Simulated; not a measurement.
# Formation energy of Mg_i in MgH₂

A Mg interstitial, placed in a void with 6 neighbours (Mg_i) in MgH₂ (Pbcn), in a supercell of 96 atoms. The energies are LDA results of an electronic-structure code, at geometries from PBEsol. Zero on the horizontal axis is the valence edge.

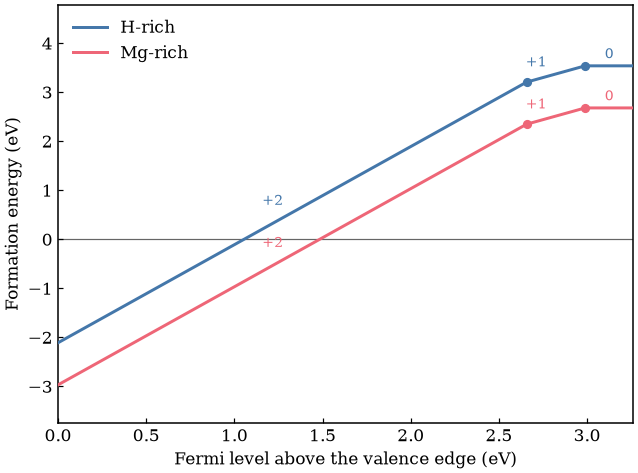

As the Fermi level rises through the gap, the lowest state goes +2 → +1 → 0. The transition levels are ε(+2/+1) = 2.66 eV and ε(+1/0) = 2.99 eV above the valence edge. Going from H-rich to Mg-rich conditions lowers all formation energies by 0.86 eV and leaves the transition levels where they are. Under H-rich and Mg-rich conditions the energy falls below zero for some positions of the Fermi level, where the crystal would take up the defect by itself. Each limit is set by that element alone; where another compound of these elements is stable, the true range is narrower. Charge states from +2 to −1 were run. In charge state −1 carriers would sit in a band of the host, so it is left out. Only this site was run; in some charge states another one may be lower. Charged states carry corrections for the periodic images and the potential's zero, of up to 1.05 eV. The gap of 3.26 eV is that of LDA, which is as a rule too small; with a hybrid functional levels can move by several tenths of an eV too. Whether MgH₂ takes this structure at room conditions isn't tested here.

Unless a measurement is named, the values are calculated.

Wall times in the study that this comes from, which may hold more runs than are used here, all on 4 threads of Arm Neoverse V1, shared host:

| run | level | formula | atoms | charge | k-mesh | cutoff | wall time |
| --- | --- | --- | --- | --- | --- | --- | --- |
| SCF and fields at the nuclei | LDA, spin-polarised | Mg33H64 | 97 | -1 | 1×1×1 | 420 eV | 28 s |
| SCF | LDA | Mg33H64 | 97 | 0 | 1×1×1 | 420 eV | 9.8 s |
| SCF and fields at the nuclei | LDA, spin-polarised | Mg33H64 | 97 | +1 | 1×1×1 | 420 eV | 26 s |
| SCF | LDA | Mg33H64 | 97 | +2 | 1×1×1 | 420 eV | 9.7 s |
| SCF and bands | LDA | MgH2 | 24 | 0 | 2×1×2 | 420 eV | 48 s |
| place-levels (post-processing) | LDA | Mg33H64 | 97 | 0 | – | – | 0.34 s |

Each time is that of one step. Some steps read the files of earlier runs, which need not all be listed here.
